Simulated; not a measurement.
Field-gradient calculation, with input and output: TiO$_{2}$

- system: TiO$_{2}$ (P4₂/mnm, 6 atoms in the cell)
- method: DFT, PBE, plane waves, PAW, no spin polarisation

The structure derives from an entry of the Crystallography Open Database. Figures and captions count atoms from 1; the log counts them from 0 in places.

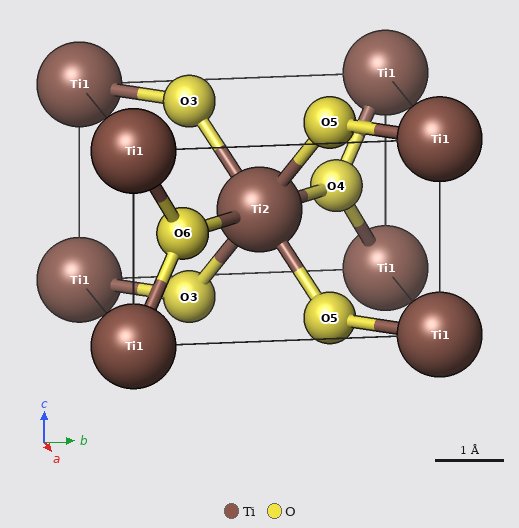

The structure (ball-and-stick view of the cell of the calculation, seen slightly off an axis; atoms are numbered from 1 in the order of the input). Near neighbours in the crystal (not all of them lie inside the picture): Ti has 6 O at 1.95 to 1.98 Å; O has 3 Ti at 1.95 to 1.98 Å.

Input file:
```yaml
crystal:
  lattice:
    - [4.5922, 0.0, 0.0]
    - [0.0, 4.5922, 0.0]
    - [0.0, 0.0, 2.9574]
  atoms:
    - { symbol: Ti, position: [0.0, 0.0, 0.0] }
    - { symbol: Ti, position: [0.5, 0.5, 0.5] }
    - { symbol: O, position: [0.30496, 0.30496, 0.0] }
    - { symbol: O, position: [0.19504, 0.80496, 0.5] }
    - { symbol: O, position: [0.69504, 0.69504, 0.0] }
    - { symbol: O, position: [0.80496, 0.19504, 0.5] }
kpoints:
  mp_grid: { grid: [7, 7, 10] }
scf:
  occupations: { method: fermi_dirac, width: 0.02 }
  mixing: { algorithm: broyden, beta: 0.7 }
hamiltonian:
  xc: pbe
  pseudopotentials: { kind: paw }
output:
  forces: true
  stress: true
  populations: true
  efg:
    quadrupole_moments_barn: { Ti: 0.247, O: -0.02558 }
    contact_densities: true
  write_density: true
  write_potential: true
  elf: true
  volumetric_format: npy
```

Run on 4 threads of Intel Xeon (Emerald Rapids), 192 GiB of memory available, shared host.

Command:
```bash
dft run input.yaml --threads 4 --pin off --max-ram 10240MiB --backend cpu --events-out ev --progress --plain --runs-dir out
```

What the program printed:
```
Engine: dft, x86_64-unknown-linux-gnu
Pseudopotentials: kind: paw
Pseudopotential: Ti, paw, valence charge 12, recommended cutoff 420 eV (normal), Ti.paw
Pseudopotential: O, paw, valence charge 6, recommended cutoff 420 eV (normal), O.paw
Functional definition: PBE
  parameter kappa = 0.804
  parameter beta = 0.06672455060314922
  exchange = pbe_x(kappa = kappa, mu = beta*pi^2/3)
  correlation = pbe_c(beta = beta)
Crystal: 6 atoms, lattice volume = 62.367 Å³
Basis set: ecut = 420 eV, 1217 PW (Γ), exchange–correlation on 64×64×40 points (8 copies of the dense FFT grid, shifted against one another)
Bands: 30, of which v1, the nominal top of the filled ones, is band 24 counted from 1 (23 counted from 0)
Symmetry: 16 space group operations
Space group: P42/mnm (ITA 136), of the structure as read, at distance tolerance 4.0e-5 Å
k-points: 60 of 490
Non-local potential: Ti, projectors of the file, l = 0: 3, l = 1: 2, l = 2: 3, l = 3: 1
Non-local potential: O, projectors of the file, l = 0: 2, l = 1: 2, l = 2: 1
PAW form: soft (Blöchl's): semilocal exchange-correlation on the pseudo side does not see the compensation charge
PAW one-centre angular grid: Ti, 590 points (default); XC on 64 Gauss nodes
PAW one-centre angular grid: O, 110 points (default); XC on 64 Gauss nodes
Initial density: superposition of atomic densities (neutral atoms: chi_scale 0, normalization atom), corrected by the library's trained network
Initial wavefunctions: pseudopotential atomic-orbital guess
Functional: x = pbe(κ = 0.804, μ = 0.2195149727645171), c = pbe(β = 0.06672455060314922)
SCF iter   1: F=—  HF=-7277.278060 eV  |F-HF|=—  |Δ(HF+E_count)|=         —  Δρ=2.16e-3  dr2=1.77e-3  ethr=1.77e-3  ⟨swp⟩=5.8  Hψ=7377  notcnv=0
preconditioner: auto → Resta (q_TF=auto, 2.612 Å⁻¹)  ε∞=9.0  [insulator: Δε(μ)=1.877 eV  Ē_g=9.431 eV  σ=0.020 eV  W_gap=1.00  n_scr=18 (ndim 8)  ℏωp=26.6 eV  f_vac=0.017  D(μ)=0.00/eV (n_scr^D=0)  ε∞_Penn≈9.0]
SCF iter   2: F=—  HF=-7277.279199 eV  |F-HF|=—  |Δ(HF+E_count)|=   1.14e-3  Δρ=1.68e-3  dr2=1.41e-3  ethr=3.68e-6  ⟨swp⟩=2.1  Hψ=3370  notcnv=0  defer=84  κ⁻¹=1.0e0(r=1)
SCF iter   3: F=—  HF=-7277.279099 eV  |F-HF|=—  |Δ(HF+E_count)|=   1.00e-4  Δρ=4.91e-4  dr2=9.23e-5  ethr=2.94e-6  ⟨swp⟩=2.0  Hψ=2711  notcnv=0  defer=84  κ⁻¹=2.0e-2(r=2)
SCF iter   4: F=—  HF=-7277.279194 eV  |F-HF|=—  |Δ(HF+E_count)|=   9.46e-5  Δρ=8.57e-5  dr2=4.17e-6  ethr=1.92e-7  ⟨swp⟩=2.0  Hψ=2615  notcnv=0  defer=84  κ⁻¹=6.7e-4(r=3)
SCF iter   5: F=—  HF=-7277.279196 eV  |F-HF|=—  |Δ(HF+E_count)|=   2.33e-6  Δρ=2.66e-5  dr2=4.21e-7  ethr=8.69e-9  ⟨swp⟩=2.3  Hψ=2841  notcnv=0  defer=84  κ⁻¹=1.3e-4(r=4)
SCF iter   6: F=-7277.279197 eV  HF=-7277.279196 eV  |F-HF|=5.20e-8  |Δ(HF+E_count)|=   2.93e-7  Δρ=1.16e-5  dr2=6.96e-8  ethr=2.08e-10  ⟨swp⟩=11.0  Hψ=11128  notcnv=0
SCF 1 converged in 6 iterations: F = -7277.279197 eV  dr2 = 6.96e-8
  greatest PAW one-centre occupation: 0.999 electrons in one spin orbital (limit 2), on the Ti atom at site 1 (counted from 0), in its partial waves of l = 0
```

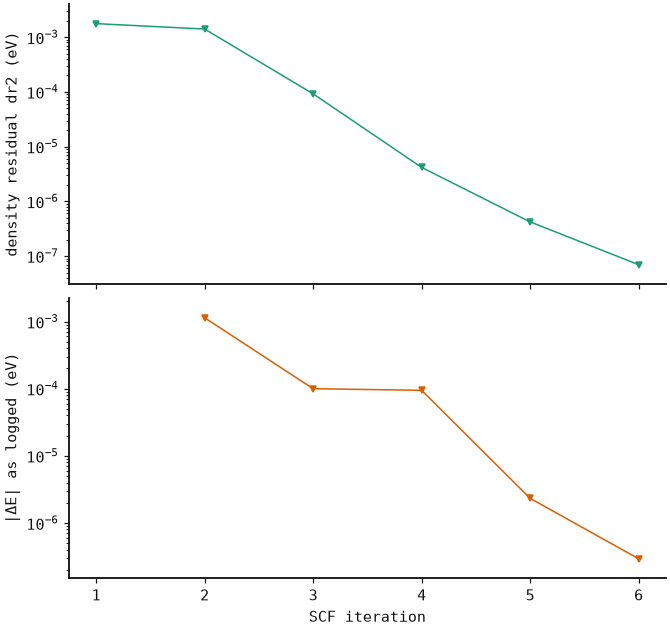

Convergence of the self-consistent field: density residual dr2 and size of the energy change against the SCF iteration. The residual falls at every step.

```
SCF converged after 6 iterations
Stability not checked: this state was not tested for a lower state beside it, because the mixer in use, unlike msr1, does not test its closes by its own steps (another_mixer; see scf.mixing.algorithm and scf.lower_state_search)
Free energy (F): -7277.279197 eV
Harris-Foulkes:  -7277.279196 eV  (|F-HF|=5.20e-8)
Internal energy: -7277.279197 eV  (E = F + TS)
E sigma→0 (E₀):  -7277.279197 eV
Fermi energy:    10.094221 eV
--- Per-component energies (eV) ---
  E_band       = -390.222711
  E_kinetic    = 1247.542776
  E_local      = -3084.275737  (includes V_loc(G=0)·N_el)
  E_nonlocal   = 196.441168
  E_hartree    = 1175.041865
  E_xc         = -492.947325
  E_vxc        = -624.336133  (∫ρ·V_xc dr)
  E_paw        = -2721.997212  (= ΣΔE_a)
  E_vpaw       = -475.680746  (= ΣTr[D̂ρ^β])
  E_aug_tail   = 0.010093  (compensation charges beyond the density's cutoff)
  E_ewald      = -3597.094824
  E_smearing   = -0.000000  (= −TS)
  E_closure    = 0.000000  (closes the sum)
  Σ components = -7277.279197   (vs F -7277.279197, Δ=0.00e0)
--- Forces (eV/Å), atoms counted from 1 ---
  atom   1  Ti     0.00000000    -0.00000000     0.00000000
  atom   2  Ti     0.00000000     0.00000000     0.00000000
  atom   3  O     -0.07005869    -0.07005869     0.00000000
  atom   4  O      0.07005869    -0.07005869     0.00000000
  atom   5  O      0.07005869     0.07005869     0.00000000
  atom   6  O     -0.07005869     0.07005869     0.00000000
  max |Σ_I F_I| component: 2.78e-17 eV/Å
--- Stress (GPa, compression-positive) ---
        5.657125       0.000000       0.000000
        0.000000       5.657125       0.000000
        0.000000       0.000000       4.846291
  P = ⅓ Tr σ = 5.3868 GPa (53.868 kbar)
--- PAW observables at the nuclei: V_zz in 10²¹ V/m², potentials from the cell's mean, atoms counted from 1 ---
  atom   1  Ti V_zz =    -2.269048   η = 0.2895   by run symmetry: allowed   C_q = -13.5517 MHz
            electrostatic potential = -2527.131163 V   contact ρ = 56792.076214 e/Å³
  atom   2  Ti V_zz =    -2.269048   η = 0.2895   by run symmetry: allowed   C_q = -13.5517 MHz
            electrostatic potential = -2527.131163 V   contact ρ = 56792.076214 e/Å³
  atom   3  O  V_zz =    +2.368605   η = 0.9478   by run symmetry: allowed   C_q = -1.4650 MHz
            electrostatic potential = -624.788103 V   contact ρ = 2157.447115 e/Å³
  atom   4  O  V_zz =    +2.368605   η = 0.9478   by run symmetry: allowed   C_q = -1.4650 MHz
            electrostatic potential = -624.788103 V   contact ρ = 2157.447115 e/Å³
  atom   5  O  V_zz =    +2.368605   η = 0.9478   by run symmetry: allowed   C_q = -1.4650 MHz
            electrostatic potential = -624.788103 V   contact ρ = 2157.447115 e/Å³
  atom   6  O  V_zz =    +2.368605   η = 0.9478   by run symmetry: allowed   C_q = -1.4650 MHz
            electrostatic potential = -624.788103 V   contact ρ = 2157.447115 e/Å³
--- Band table (eV; the first three rows and the last of 60) ---
  k-point 0: bands = ["-47.7023", "-47.6851", "-24.0242", "-24.0242", "-23.8565", "-23.8565", "-23.8167", "-23.7816", "-9.0625", "-7.8929", "-7.1422", "-7.1422", "3.3832", "3.7945", "4.2343", "5.3159", "5.3159", "6.6049", "6.6049", "7.1719", "8.4502", "8.7088", "8.7088", "9.1482", "11.0461", "11.3542", "11.5791", "11.6686", "11.6686", "13.5603"]
  k-point 1: bands = ["-47.6980", "-47.6816", "-24.0128", "-24.0128", "-23.8606", "-23.8545", "-23.8545", "-23.8279", "-8.9567", "-7.8320", "-7.1929", "-7.1929", "3.5297", "3.9056", "4.3496", "5.1995", "5.1995", "6.8159", "6.8159", "6.8667", "8.0278", "8.5058", "8.5058", "9.1015", "11.2997", "11.4501", "11.5105", "11.8009", "11.8009", "13.6649"]
  k-point 2: bands = ["-47.6866", "-47.6726", "-23.9822", "-23.9822", "-23.9737", "-23.9473", "-23.8501", "-23.8501", "-8.6678", "-7.6819", "-7.3251", "-7.3251", "3.9288", "4.1988", "4.6895", "5.0597", "5.0597", "6.1840", "7.1539", "7.2031", "7.2031", "7.9933", "7.9933", "8.8917", "11.4028", "11.6321", "11.7732", "12.1204", "12.1204", "13.4280"]
  k-point 59: bands = ["-47.6526", "-47.6526", "-24.2555", "-24.2538", "-23.8805", "-23.8782", "-23.8626", "-23.8623", "-7.8233", "-7.7555", "-7.4777", "-7.4069", "4.2653", "4.4566", "4.6228", "4.7658", "5.5579", "5.7070", "6.4317", "6.4611", "7.8124", "7.8560", "8.4003", "8.4622", "11.5563", "11.7786", "12.3615", "12.3782", "12.3964", "12.6048"]
--- Löwdin populations: 6 sites ---
  site symbol       q [e]
     0     Ti     10.6326
     1     Ti     10.6326
     2      O      6.6444
     3      O      6.6444
     4      O      6.6444
     5      O      6.6444
  spilling = 0.003273 (of n_electrons = 48.000000)
```

File populations.tsv:
```
# site	symbol	l	j	q
# orbitals = lowdin
# n_electrons = 48.000000
# spilling = 0.003273
0	Ti	0_3S	-	1.927436
0	Ti	0_4S	-	0.444237
0	Ti	1_3P	-	5.988072
0	Ti	2_3D	-	2.272821
1	Ti	0_3S	-	1.927436
1	Ti	0_4S	-	0.444237
1	Ti	1_3P	-	5.988072
1	Ti	2_3D	-	2.272821
2	O	0_2S	-	1.756011
2	O	1_2P	-	4.888435
3	O	0_2S	-	1.756011
3	O	1_2P	-	4.888435
4	O	0_2S	-	1.756011
4	O	1_2P	-	4.888435
5	O	0_2S	-	1.756011
5	O	1_2P	-	4.888435
```

File rho_z.tsv:
```
# z_ang	rho[e/angstrom^3]
# format = dft-planar-average/11
# lattice	4.592200000	0.000000000	0.000000000
# lattice	0.000000000	4.592200000	0.000000000
# lattice	0.000000000	0.000000000	2.957400000
# sites	6
# site	22	0.000000000	0.000000000	0.000000000
# site	22	2.296100000	2.296100000	1.478700000
# site	8	1.400437312	1.400437312	0.000000000
# site	8	0.895662688	3.696537312	1.478700000
# site	8	3.191762688	3.191762688	0.000000000
# site	8	3.696537312	0.895662688	1.478700000
0.000000	1.174159e0
0.147870	1.098254e0
0.295740	8.936297e-1
0.443610	6.393521e-1
0.591480	4.433993e-1
0.739350	3.730045e-1
0.887220	4.433993e-1
1.035090	6.393521e-1
1.182960	8.936297e-1
1.330830	1.098254e0
1.478700	1.174159e0
1.626570	1.098254e0
1.774440	8.936297e-1
1.922310	6.393521e-1
2.070180	4.433993e-1
2.218050	3.730045e-1
2.365920	4.433993e-1
2.513790	6.393521e-1
2.661660	8.936297e-1
2.809530	1.098254e0
```

File v_z.tsv:
```
# z_ang	v_es[eV]	v_tot[eV]
# format = dft-planar-average/11
# xc	pbe
# density_cutoff_ev	1680
# datasets	Ti=:simpson_from_first_knot:soft	O=:simpson_from_first_knot:soft
# lattice	4.592200000	0.000000000	0.000000000
# lattice	0.000000000	4.592200000	0.000000000
# lattice	0.000000000	0.000000000	2.957400000
# sites	6
# site	22	0.000000000	0.000000000	0.000000000
# site	22	2.296100000	2.296100000	1.478700000
# site	8	1.400437312	1.400437312	0.000000000
# site	8	0.895662688	3.696537312	1.478700000
# site	8	3.191762688	3.191762688	0.000000000
# site	8	3.696537312	0.895662688	1.478700000
0.000000	2.134435e0	-9.729889e0
0.147870	2.623477e0	-9.084387e0
0.295740	3.946296e0	-7.447665e0
0.443610	5.720384e0	-5.232041e0
0.591480	7.517900e0	-2.943444e0
0.739350	8.403913e0	-1.850444e0
0.887220	7.517900e0	-2.943444e0
1.035090	5.720384e0	-5.232041e0
1.182960	3.946296e0	-7.447665e0
1.330830	2.623477e0	-9.084387e0
1.478700	2.134435e0	-9.729889e0
1.626570	2.623477e0	-9.084387e0
1.774440	3.946296e0	-7.447665e0
1.922310	5.720384e0	-5.232041e0
2.070180	7.517900e0	-2.943444e0
2.218050	8.403913e0	-1.850444e0
2.365920	7.517900e0	-2.943444e0
2.513790	5.720384e0	-5.232041e0
2.661660	3.946296e0	-7.447665e0
2.809530	2.623477e0	-9.084387e0
```

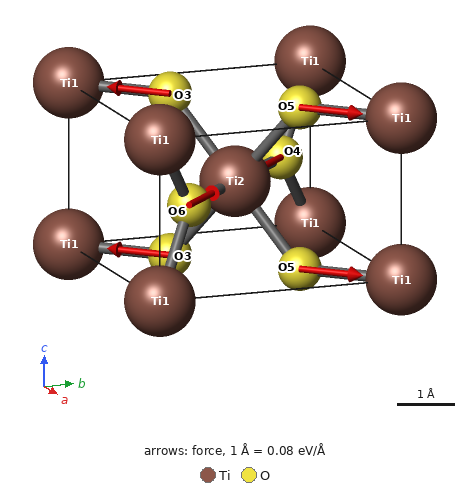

Forces on the atoms as red arrows (ball-and-stick view of the cell of the calculation, seen slightly off an axis; atoms are numbered from 1 in the order of the input). The largest act on all 4 O atoms (0.10 eV/Å). The geometry is not a stationary point of this energy.

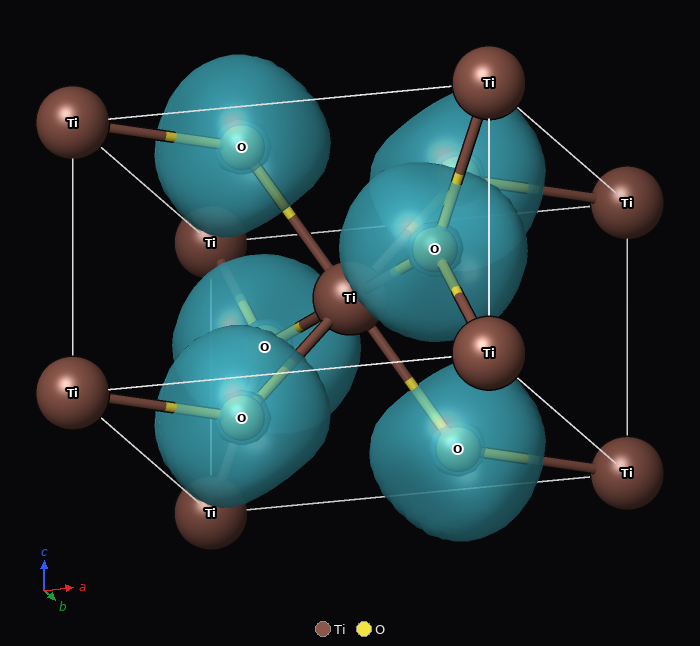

Isosurface of the ELF at 0.6 (cyan), seen at an oblique angle. Core shells and regions of very low density are left out. Sticks mark near contacts. The outline is the cell set on symmetry axes. Along the contacts the grid gives the following. Ti–O (1.95 Å): the ELF is about 0.20 at the midpoint. Core electrons are frozen (PAW), so the fields are smoothed inside the atomic spheres.

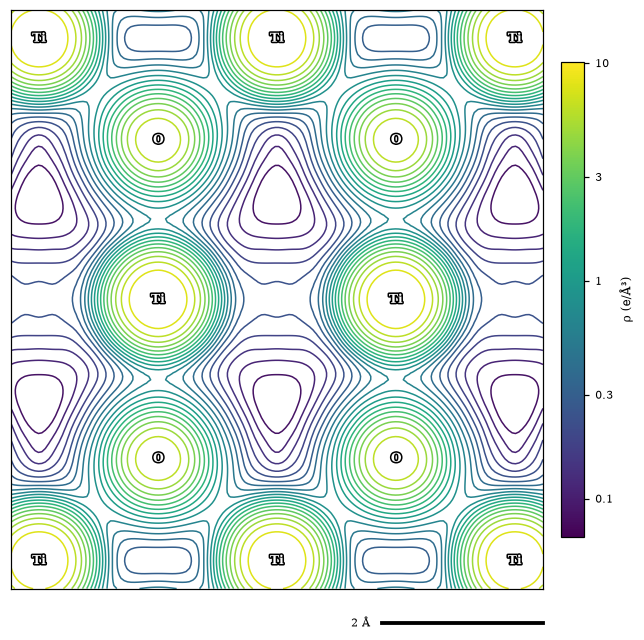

Valence pseudo-density on the (110) plane of the conventional cell. Atoms in the plane: Ti and O. Ti–O (1.95 Å): the density is about 0.73 e/Å³ at the midpoint. Away from the nuclei the density in this plane falls to 0.07 e/Å³ at its lowest.

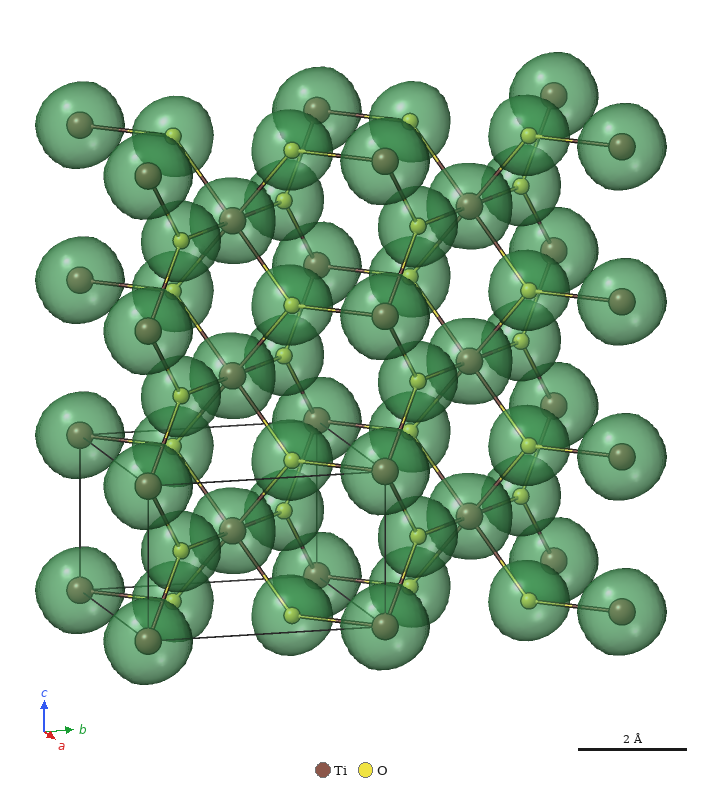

Isosurface of the valence pseudo-density at 1 e/Å³ (green), seen slightly off an axis. Sticks mark near contacts. The outline is the cell set on symmetry axes. At this value the density breaks into separate islands; it holds about 70 % of the electrons treated as valence (semicore included). It is pinched off along the Ti–O (1.95 Å) contacts. On the grid the lowest density along these lines, outside the cores, is 0.73 e/Å³ (Ti–O, 1.95 Å).

Results in brief:

| quantity | value |
| --- | --- |
| outcome | converged |
| space group (tolerance 0.01 Å) | P4₂/mnm (136) |
| electrons treated | 48 |
| free energy | −7277.2792 eV |
| Fermi energy | 10.094 eV |
| gap on the k-point mesh | 1.90 eV |
| pressure | 5.39 GPa |
| field gradient V_zz (10²¹ V/m²) | Ti −2.27, Ti −2.27, O 2.37, O 2.37, O 2.37, O 2.37 |
| largest force (length of the vector) | 0.099 eV/Å |
| wall time | 1.6 s (CPU time 5 s) |
| peak memory | 0.53 GiB |

Remarks:

Settings chosen away from the usual ones: scf.mixing.algorithm = "broyden", scf.mixing.beta = 0.7. The cell is under a pressure of 5.4 GPa at this level, so it is not at its equilibrium volume.
